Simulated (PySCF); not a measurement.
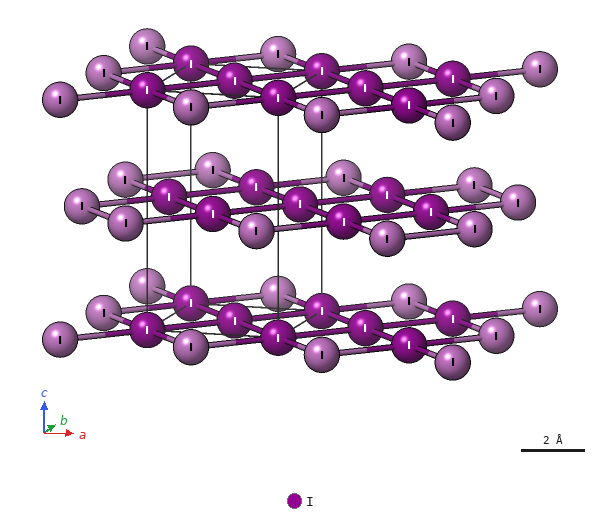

**Figure 1.** The structure as given in the input (ball-and-stick view of the cell 4 times as large as that of the calculation, set on its symmetry axes, repeated 2 × 1 × 1, seen slightly off an axis; neighbours outside the cell are drawn fainter).

## Charges calculation of I

The run: charges calculation of I (1 atom in the cell). Method and program: Kohn-Sham DFT of a periodic cell in Gaussian orbitals, B3LYP, DZVP-MOLOPT-HYB/GTH-HYB (UZH), no spin polarisation (PySCF 2.14.0).

The structure derives from a Materials Project entry.

### Input file
```python
import json
import numpy as np
from pyscf.pbc import gto, scf, dft, df
from pyscf.pbc.tools import pyscf_ase
from ase.io import read

atoms = read('POSCAR')
cell = pyscf_ase.cell_from_ase(atoms)
cell.basis = 'DZVP-MOLOPT-HYB-GTH-q7'
cell.pseudo = 'GTH-HYB-q7'
cell.ke_cutoff = 50  # hartree
cell.exp_to_discard = 0.02
cell.precision = 1e-08
cell.max_memory = 5040  # MB
cell.verbose = 4
cell.build()

res = {}
kpts = cell.make_kpts([2, 2, 2])
mf = dft.KRKS(cell, kpts, xc='b3lyp', exxdiv='ewald')
mf = mf.density_fit()
mf.with_df._cderi = 'cderi.h5'  # three-centre integrals saved by an earlier run on this cell, basis and mesh
mf.grids = dft.gen_grid.UniformGrids(cell)
mf = mf.smearing(sigma=0.00183747, method='fermi')  # hartree
mf.conv_tol = 1e-07
mf.max_cycle = 60

mf.kernel()
res.update(converged=bool(mf.converged), e_tot=mf.e_tot, nelec=cell.nelectron, nao=cell.nao, mesh=list(map(int, cell.mesh)), a=cell.lattice_vectors().tolist(), coords=cell.atom_coords().tolist(),
           mo_energy=[np.real(x).tolist() for x in mf.mo_energy], mo_occ=[np.real(x).tolist() for x in mf.mo_occ])
res.update(e_free=mf.e_free, e_zero=mf.e_zero)
res.update(kpts=cell.get_scaled_kpts(kpts).tolist())
res['parts'] = {k: float(np.real(v)) for k, v in mf.scf_summary.items() if np.isscalar(v)}
json.dump(res, open('results.json', 'w'))
if not mf.converged:
    raise SystemExit('SCF not converged')

print('levels (eV)')
for i, kp in enumerate(res['kpts'][:40]):
    print('k %7.4f %7.4f %7.4f  ' % tuple(kp), ' '.join('%.3f' % (x * 27.211386) for x in res['mo_energy'][i][:9]))

# Mulliken populations
dm, s = np.asarray(mf.make_rdm1()), np.asarray(mf.get_ovlp())
sites = cell.aoslice_by_atom()[:, 2:]
tot = np.einsum('kij,kji->i', dm, s).real / len(kpts)
res['mulliken'] = [cell.atom_charge(i) - tot[a0:a1].sum() for i, (a0, a1) in enumerate(sites)]
print('Mulliken charges', np.round(res['mulliken'], 5))
res['meta_lowdin'] = mf.mulliken_meta()[1].tolist()
res['done'] = True
json.dump(res, open('results.json', 'w'))
```

### File POSCAR
```
I
1.0
    0.0000000000      2.3656004428      3.9098401324
    2.1922454667      0.0000000000      3.9098401324
    2.1922454667      2.3656004428      0.0000000000
I
1
Direct
    0.0000000000      0.0000000000      0.0000000000
```

Hardware: 4 threads of Intel Xeon @ 2.70GHz, 189 GiB of memory available, shared host.

Command:
```bash
OMP_NUM_THREADS=4 python -u run.py > log
```

### Log
```
UserWarning: Electron number 7 and spin 0 are not consistent in cell

  warnings.warn('Electron number %d and spin %d are not consistent '
Discarded 0 diffused primitive functions, 0 contracted functions

PySCF version 2.14.0

[INPUT] verbose = 4
[INPUT] num. atoms = 1
[INPUT] num. electrons = 7
[INPUT] charge = 0
[INPUT] spin (= nelec alpha-beta = 2S) = 0
[INPUT] symmetry False subgroup None
[INPUT] Mole.unit = angstrom
[INPUT] Symbol           X                Y                Z      unit          X                Y                Z       unit  Magmom
[INPUT]  1 I      0.000000000000   0.000000000000   0.000000000000 AA    0.000000000000   0.000000000000   0.000000000000 Bohr   0.0

nuclear repulsion = -10.601531435509
number of shells = 3
number of NR pGTOs = 36
number of NR cGTOs = 13
basis = DZVP-MOLOPT-HYB-GTH-q7
ecp = {}
lattice vectors  a1 [0.000000000, 4.470336957, 7.388527041]
                 a2 [4.142743530, 0.000000000, 7.388527041]
                 a3 [4.142743530, 4.470336957, 0.000000000]
dimension = 3
low_dim_ft_type = None
Cell volume = 273.663
exp_to_discard = 0.02
rcut = 27.83763472887936 (nimgs = [5 5 5])
precision = 1e-08
pseudo = GTH-HYB-q7
ke_cutoff = 50
    = [29 29 21] mesh (17661 PWs)

******** <class 'pyscf.pbc.scf.smearing.SmearingKRKS'> ********
method = SmearingKRKS
initial guess = minao
damping factor = 0
level_shift factor = 0
DIIS = <class 'pyscf.scf.diis.CDIIS'>
diis_start_cycle = 1
diis_space = 8
diis_damp = 0
SCF conv_tol = 1e-07
SCF conv_tol_grad = None
SCF max_cycles = 60
direct_scf = True
direct_scf_tol = 1e-13

******** PBC SCF flags ********
N kpts = 8
Exchange divergence treatment (exxdiv) = ewald
    madelung (= occupied orbital energy shift) = 0.2163577843981428
    Total energy shift due to Ewald probe charge = -1/2 * Nelec*madelung = -0.757252245393
Smearing method = fermi
DF object = <pyscf.pbc.df.df.GDF object>
XC functionals = b3lyp
small_rho_cutoff = 0
Uniform grid, mesh = [29 29 21]
Set gradient conv threshold to 0.000316228

******** <class 'pyscf.pbc.df.rsdf_builder._RSNucBuilder'> ********
mesh = [13 13 11] (1859 PWs)
ke_cutoff = 9.528913408501069
omega = 0.391812401174974
exclude_d_aux = False
exclude_dd_block = True
j2c_eig_always = False
has_long_range = True
nelec by numeric integration = 6.9999999999999725
init E= -8.39966799856955
    sigma = 0.00183747  Optimized mu = 0.0978385836116  entropy = 0.0109831177926
nelec by numeric integration = 7.000000000000005
    Total E(T) = -11.4720350634655  Free energy = -11.4720552446149  E0 = -11.4720451540402
cycle= 1 E= -11.4720350634655  delta_E= -3.07  |g|= 0.31  |ddm|= 9.44
    sigma = 0.00183747  Optimized mu = 0.209469202303  entropy = 3.67058871405e-07
nelec by numeric integration = 7.000000000000007
    Total E(T) = -11.4826296507404  Free energy = -11.4826296514148  E0 = -11.4826296510776
cycle= 2 E= -11.4826296507404  delta_E= -0.0106  |g|= 0.0483  |ddm|= 2.84
    sigma = 0.00183747  Optimized mu = 0.19098494263  entropy = 3.97925363659e-07
nelec by numeric integration = 7.000000000000007
    Total E(T) = -11.4830115466354  Free energy = -11.4830115473665  E0 = -11.483011547001
cycle= 3 E= -11.4830115466354  delta_E= -0.000382  |g|= 0.00414  |ddm|= 0.476
    sigma = 0.00183747  Optimized mu = 0.192455616377  entropy = 3.89730834127e-07
nelec by numeric integration = 7.000000000000007
    Total E(T) = -11.4830146703011  Free energy = -11.4830146710172  E0 = -11.4830146706591
cycle= 4 E= -11.4830146703011  delta_E= -3.12e-06  |g|= 9.12e-05  |ddm|= 0.045
    sigma = 0.00183747  Optimized mu = 0.192430703794  entropy = 3.89853173718e-07
nelec by numeric integration = 7.000000000000007
    Total E(T) = -11.4830146729485  Free energy = -11.4830146736648  E0 = -11.4830146733067
cycle= 5 E= -11.4830146729485  delta_E= -2.65e-09  |g|= 2.76e-06  |ddm|= 0.000724
    sigma = 0.00183747  Optimized mu = 0.192430380666  entropy = 3.89856960695e-07
```

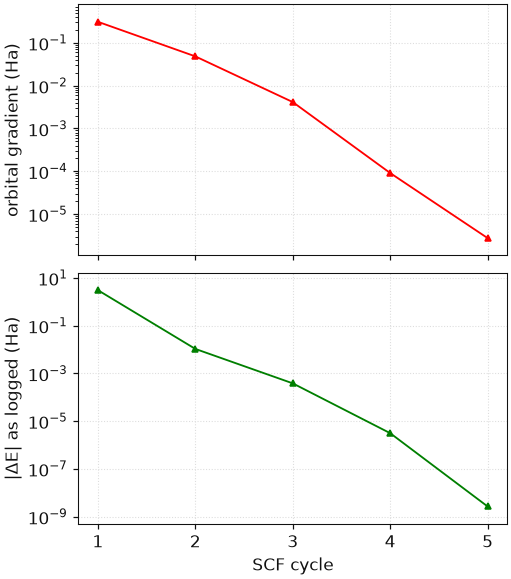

**Figure 2.** Convergence of the self-consistent field: orbital gradient and size of the energy change against the SCF cycle. The residual falls at every step.

```
nelec by numeric integration = 7.000000000000007
    Total E(T) = -11.4830146729587  Free energy = -11.4830146736751  E0 = -11.4830146733169
Extra cycle  E= -11.4830146729587  delta_E= -1.02e-11  |g|= 5.17e-07  |ddm|= 6.38e-05
converged SCF energy = -11.4830146729587
levels (eV)
k  0.0000  0.0000  0.0000   -11.401 1.231 4.044 4.386 12.711 13.013 19.481 20.097 24.275
k  0.0000 -0.0000  0.5000   -9.834 -2.154 1.433 6.155 11.172 15.162 17.398 18.481 21.145
k  0.0000  0.5000  0.0000   -9.834 -2.154 1.433 6.155 11.172 15.162 17.397 18.481 21.145
k  0.0000  0.5000  0.5000   -8.323 -0.937 -0.651 2.390 9.584 12.030 16.609 20.623 20.661
k  0.5000 -0.0000 -0.0000   -9.834 -2.154 1.433 6.155 11.172 15.162 17.397 18.481 21.145
k  0.5000 -0.0000  0.5000   -8.365 -1.255 -0.343 2.686 9.679 13.021 15.838 19.541 21.157
k  0.5000  0.5000 -0.0000   -11.139 -0.947 3.815 4.180 12.565 14.664 15.995 21.682 21.976
k  0.5000  0.5000  0.5000   -9.834 -2.154 1.433 6.155 11.172 15.162 17.398 18.481 21.145
Mulliken charges [0.]
 ** Mulliken pop on meta-lowdin orthogonal AOs **
 ** Mulliken pop  **
pop of  0 I 5s            1.18200
pop of  0 I 6s            0.79936
pop of  0 I 5px           1.36916
pop of  0 I 5py           1.36064
pop of  0 I 5pz           1.73252
pop of  0 I 6px           0.13904
pop of  0 I 6py           0.12903
pop of  0 I 6pz           0.26960
pop of  0 I 5dxy          0.01260
pop of  0 I 5dyz          0.00015
pop of  0 I 5dz^2         0.00564
pop of  0 I 5dxz          0.00015
pop of  0 I 5dx2-y2       0.00011
 ** Mulliken atomic charges  **
charge of    0I =     -0.00000
```

### Summary

| quantity | value |
| --- | --- |
| outcome | converged |
| space group (tolerance 0.01 Å) | Fmmm (69) |
| electrons treated | 7 |
| free energy | −312.4687 eV |
| total energy | −312.4687 eV |
| Fermi energy | 5.236 eV |
| gap on the k-point mesh | none (metallic) |
| wall time | 8.2 s (CPU time 27 s) |
| peak memory | 0.25 GiB |

### Notes

Points of doubt noted for this run: coarse mesh. The cell holds an odd number of electrons but the run has no spin polarisation, so it comes out as a metal. The k-point mesh is coarse for a cell of this size, so the results may not be converged.
